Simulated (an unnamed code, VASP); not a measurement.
# Cross-check of ZnO (zincite) between VASP and the unnamed code

Wanted: the spread between two codes on one cell, functional and k mesh. The cell comes out of the VASP series on this material, whose earlier steps may have relaxed, scaled or displaced it; both programs get it as it stands.

Calculated with the unnamed code; plane waves, with VASP 6.6.1 beside it; relaxation of cell and atoms at PBEsol.

**1. The structure**

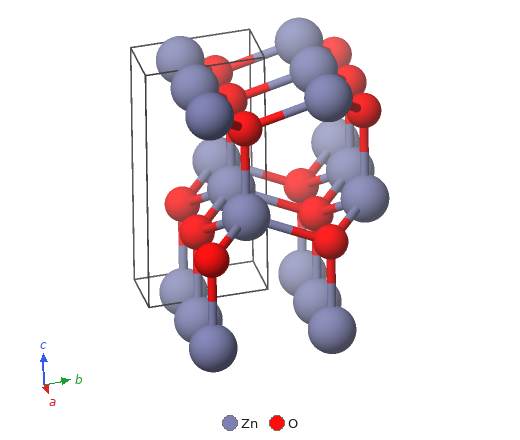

The starting structure, seen slightly off an axis (zinc blue, oxygen red). 3×2×1 cells are drawn. Some periodic images of atoms are drawn too.

Structure file:

```xyz
4
Lattice="3.2391 0.0000 0.0000 -1.6195 2.8051 0.0000 0.0000 0.0000 5.2233" Properties=species:S:1:pos:R:3 pbc="T T T"
Zn    1.6195    0.9350    5.2225
Zn    0.0000    1.8701    2.6109
O     0.0000    1.8701    4.5922
O     1.6195    0.9350    1.9805
```

**2. VASP: relaxation of cell and atoms, PBEsol**

The relaxed volume is the usual yardstick between codes: its relative difference is about their pressure difference at one cell divided by the bulk modulus.

Lines of VASP's logs that name or quote its potential files are left out.

The input, INCAR:

```
SYSTEM = ZnO
PREC = Accurate
ENCUT = 520
EDIFF = 1E-06
NELM = 100
ISMEAR = 0
SIGMA = 0.03
LREAL = .FALSE.
ALGO = Normal
GGA = PS
NBANDS = 24
LORBIT = 11
LWAVE = .FALSE.
LCHARG = .FALSE.
KPAR = 8
IBRION = 2
NSW = 50
ISIF = 3
EDIFFG = -0.006
```

The input, POSCAR:

```
ZnO
1.0
    3.2390860630      0.0000000000      0.0000000000
   -1.6195430316      2.8051308156      0.0000000000
    0.0000000000      0.0000000000      5.2233232250
Zn O
2 2
Direct
    0.6666666667      0.3333333333      0.9998456408
    0.3333333333      0.6666666667      0.4998456408
    0.3333333333      0.6666666667      0.8791643592
    0.6666666667      0.3333333333      0.3791643592
```

The input, KPOINTS:

```
Automatic mesh
0
Gamma
8 8 4
0 0 0
```

The projector-augmented-wave data sets are Zn and O (PBE family, release 64).

Command:

```console
mpirun -np 8 vasp_std
```

Numbers of over 12 decimals in the logs are rounded to 6 here.

The program printed:

```text
[banner, memory and clock lines left out]
running    8 mpi-ranks, on    1 nodes
 distrk:  each k-point on    1 cores,    8 groups
 distr:  one band on    1 cores,    1 groups

 POSCAR found type information on POSCAR ZnO
 POSCAR found :  2 types and       4 ions
|                                                                             |
|           W    W    AA    RRRRR   N    N  II  N    N   GGGG   !!!           |
|           W    W   A  A   R    R  NN   N  II  NN   N  G    G  !!!           |
|           W    W  A    A  R    R  N N  N  II  N N  N  G       !!!           |
|           W WW W  AAAAAA  RRRRR   N  N N  II  N  N N  G  GGG   !            |
|           WW  WW  A    A  R   R   N   NN  II  N   NN  G    G                |
|           W    W  A    A  R    R  N    N  II  N    N   GGGG   !!!           |
|                                                                             |
|     For optimal performance we recommend to set                             |
|       NCORE = 2 up to number-of-cores-per-socket                            |
|     NCORE specifies how many cores store one orbital (NPAR=cpu/NCORE).      |
|     This setting can greatly improve the performance of VASP for DFT.       |
|     The default, NCORE=1 might be grossly inefficient on modern             |
|     multi-core architectures or massively parallel machines. Do your        |
|     Unfortunately you need to use the default for GW and RPA                |
|     calculations (for HF NCORE is supported but not extensively tested      |
|     yet).                                                                   |
|                                                                             |

|                                                                             |
|               ----> ADVICE to this user running VASP <----                  |
|                                                                             |
|     You enforced a specific xc type in the INCAR file but a different       |
|     [... a line on the potential file left out ...]
|     I HOPE YOU KNOW WHAT YOU ARE DOING!                                     |
|                                                                             |

 LDA part: xc-table for (Slater+PW92), standard interpolation
 POSCAR, INCAR and KPOINTS ok, starting setup
 FFT: planning ... GRIDC
 FFT: planning ... GRID_SOFT
 FFT: planning ... GRID
 WAVECAR not read
 entering main loop
       N       E                     dE             d eps       ncg     rms          rms(c)
DAV:   1     0.277796646442E+03    0.27780E+03   -0.18751E+04  1464   0.218E+03
DAV:   2     0.464765761747E+01   -0.27315E+03   -0.25955E+03  1568   0.424E+02
DAV:   3    -0.218134015178E+02   -0.26461E+02   -0.26249E+02  1720   0.138E+02
DAV:   4    -0.222090305372E+02   -0.39563E+00   -0.39549E+00  1584   0.179E+01
DAV:   5    -0.222114553045E+02   -0.24248E-02   -0.24247E-02  1728   0.133E+00    0.141E+01
DAV:   6    -0.193102946359E+02    0.29012E+01   -0.77744E+00  2528   0.654E+01    0.911E+00
DAV:   7    -0.194511697167E+02   -0.14088E+00   -0.23544E+00  1512   0.169E+01    0.538E+00
DAV:   8    -0.194536593711E+02   -0.24897E-02   -0.58182E-01  2024   0.734E+00    0.161E+00
DAV:   9    -0.194054055088E+02    0.48254E-01   -0.10924E-01  2168   0.640E+00    0.355E-01
DAV:  10    -0.194073542414E+02   -0.19487E-02   -0.40535E-02  1472   0.144E+00    0.122E-01
DAV:  11    -0.194073132202E+02    0.41021E-04   -0.89733E-04  1880   0.323E-01    0.276E-02
DAV:  12    -0.194073420485E+02   -0.28828E-04   -0.43222E-05  1808   0.918E-02    0.246E-02
DAV:  13    -0.194073374573E+02    0.45911E-05   -0.12461E-05  2016   0.676E-02    0.921E-03
DAV:  14    -0.194073367434E+02    0.71391E-06   -0.57549E-06  1544   0.262E-02
   1 F= -.19407337E+02 E0= -.19407337E+02  d E =-.194073E+02
 curvature:   0.00 expect dE= 0.000E+00 dE for cont linesearch  0.000E+00
 trial: gam= 0.00000 g(F)=  0.319E-05 g(S)=  0.205E-04 ort = 0.000E+00 (trialstep = 0.100E+01)
 search vector abs. value=  0.237E-04
 bond charge predicted
       N       E                     dE             d eps       ncg     rms          rms(c)
DAV:   1    -0.194075873678E+02   -0.24991E-03   -0.43174E-03  1744   0.113E+00    0.117E-01
DAV:   2    -0.194073693859E+02    0.21798E-03   -0.90424E-04  1752   0.590E-01    0.431E-02
DAV:   3    -0.194073485690E+02    0.20817E-04   -0.18296E-05  2032   0.954E-02    0.242E-02
DAV:   4    -0.194073403448E+02    0.82242E-05   -0.11693E-05  2144   0.466E-02    0.332E-03
DAV:   5    -0.194073402989E+02    0.45945E-07   -0.20836E-06   976   0.155E-02
   2 F= -.19407340E+02 E0= -.19407340E+02  d E =-.355544E-05
 trial-energy change:   -0.000004  1 .order   -0.000011   -0.000024    0.000002
 step:   0.4929(harm=  0.9347)  dis= 0.00010  next Energy=   -19.407342 (dE=-0.495E-05)
 reached required accuracy - stopping structural energy minimisation
```

Parts of OUTCAR (step 2):

```text
ion  position               nearest neighbor table
   1  0.667  0.333  1.000-   3 1.97   3 1.97   3 1.97   4 1.98
   2  0.333  0.667  0.500-   4 1.97   4 1.97   4 1.97   3 1.98
   3  0.333  0.667  0.879-   1 1.97   1 1.97   1 1.97   2 1.98
   4  0.667  0.333  0.379-   2 1.97   2 1.97   2 1.97   1 1.98

  LATTYP: Found a hexagonal cell.
 ALAT       =     3.2390860630
 C/A-ratio  =     1.6125916766

 Subroutine GETGRP returns: Found 12 space group operations
 (whereof  6 operations were pure point group operations)

The static configuration has the point symmetry C_3v.
 The point group associated with its full space group is C_6v.

 Found     30 irreducible k-points:

   k-points           NKPTS =     30   k-points in BZ     NKDIM =     30   number of bands    NBANDS=     24

   dimension x,y,z NGX =    24 NGY =   24 NGZ =   40
   dimension x,y,z NGXF=    48 NGYF=   48 NGZF=   80

   ENCUT  =  520.0 eV  38.22 Ry    6.18 a.u.   6.02  6.02  9.71*2*pi/ulx,y,z

   NELECT =      36.0000    total number of electrons

 k-points in reciprocal lattice and weights: Automatic mesh
   0.00000000  0.00000000  0.00000000       0.004
   0.12500000 -0.00000000  0.00000000       0.023
   0.25000000 -0.00000000  0.00000000       0.023
   0.37500000 -0.00000000  0.00000000       0.023
   0.50000000 -0.00000000  0.00000000       0.012
   0.12500000  0.12500000  0.00000000       0.023
   0.25000000  0.12500000  0.00000000       0.047
   0.37500000  0.12500000  0.00000000       0.047
   0.25000000  0.25000000  0.00000000       0.023
[...]
0.25000000  0.25000000  0.50000000       0.023
   0.37500000  0.25000000  0.50000000       0.023

 average (electrostatic) potential at core
       1 -35.6234       2 -35.6234       3 -73.1701       4 -73.1701

 E-fermi :   1.2142

 k-point     1 :       0.0000    0.0000    0.0000
  band No.  band energies     occupation
    ...
     14       0.2833      2.00000
     15       0.2833      2.00000
     16       0.9959      2.00000
     17       1.0880      2.00000
     18       1.0880      2.00000
     19       1.7682      0.00000
     20       6.2135      0.00000
     21       9.1711      0.00000
     22      13.8773      0.00000
     23      13.8773      0.00000
    ...

 k-point     2 :       0.1250   -0.0000    0.0000
  band No.  band energies     occupation
    ...
     14      -0.2797      2.00000
     15       0.0750      2.00000
     16       0.2645      2.00000
     17       0.8909      2.00000
     18       0.9755      2.00000
     19       2.8027      0.00000
     20       6.8469      0.00000
     21       9.1573      0.00000
     22      12.4515      0.00000
     23      14.0278      0.00000
    ...

 k-point     3 :       0.2500   -0.0000    0.0000
  band No.  band energies     occupation
    ...
     14      -1.4385      2.00000
     15      -0.6427      2.00000
     16      -0.4290      2.00000
     17       0.5659      2.00000
     18       0.6868      2.00000
     19       4.2590      0.00000
     20       8.0537      0.00000
     21       9.0822      0.00000
     22      10.6031      0.00000
     23      12.5952      0.00000
    ...

  Total        0.0052041      0.0052041      0.0173121     -0.0000000      0.0000000      0.0000000
  in kB        0.1758205      0.1758205      0.5848907     -0.0000000      0.0000000      0.0000000
  external PRESSURE =       0.3121772 kB  Pullay stress =       0.0000000 kB

  energy-cutoff  :      520.00
  volume of cell :       47.42
      direct lattice vectors                 reciprocal lattice vectors
     3.237961597  0.000000000  0.000000000     0.308836276  0.178306707  0.000000000
    -1.618980799  2.804157000 -0.000000000    -0.000000000  0.356613414  0.000000000
    -0.000000000 -0.000000000  5.222901545    -0.000000000  0.000000000  0.191464455

 POSITION                                       TOTAL-FORCE (eV/Angst)
 -----------------------------------------------------------------------------------
      1.61898      0.93472      5.22229        -0.000000     -0.000000      0.004273
     -0.00000      1.86944      2.61084        -0.000000     -0.000000      0.004273
     -0.00000      1.86944      4.59159         0.000000      0.000000     -0.004273
      1.61898      0.93472      1.98014         0.000000      0.000000     -0.004273
 -----------------------------------------------------------------------------------
    total drift:                                0.000000      0.000000     -0.000717

  FREE ENERGIE OF THE ION-ELECTRON SYSTEM (eV)
  ---------------------------------------------------
  free  energy   TOTEN  =       -19.4073402989 eV

  energy  without entropy=      -19.4073402989  energy(sigma->0) =      -19.40734030

 reached required accuracy - stopping structural energy minimisation

 total charge
# of ion       s       p       d       tot
------------------------------------------
    1        0.464   0.498   9.904  10.866
    2        0.464   0.498   9.904  10.866
    3        1.544   3.439   0.000   4.984
    4        1.544   3.439   0.000   4.984
--------------------------------------------------
tot          4.016   7.875  19.808  31.699

[... 3 further parts left out ...]
```

CONTCAR:

```
ZnO
   1.00000000000000
     3.2379615974987606    0.0000000000000401    0.0000000000000000
    -1.6189807988493110    2.8041569999102300   -0.0000000000000000
    -0.0000000000000000   -0.0000000000000000    5.2229015454785310
  Zn              O
     2     2
Direct
     0.6666666667000030    0.3333333332999970    0.9998832156960894
     0.3333333332999970    0.6666666667000030    0.4998832156960894
     0.3333333332999970    0.6666666667000030    0.8791267843039045
     0.6666666667000030    0.3333333332999970    0.3791267843039045
```

[end of part 1 of 2]

[Lines on the potential files, build, host, timing and source positions are cut from VASP's logs without a mark.]

[Logs are printed without paths, hosts, clocks, repeated set-up lines and the standing remarks that a program may print on its own settings, such as how far it seeks lower states.]

[Hosts, paths, dates, database ids (printed as entryN), source tags and the programs' standing remarks are cut or masked in the printed files.]
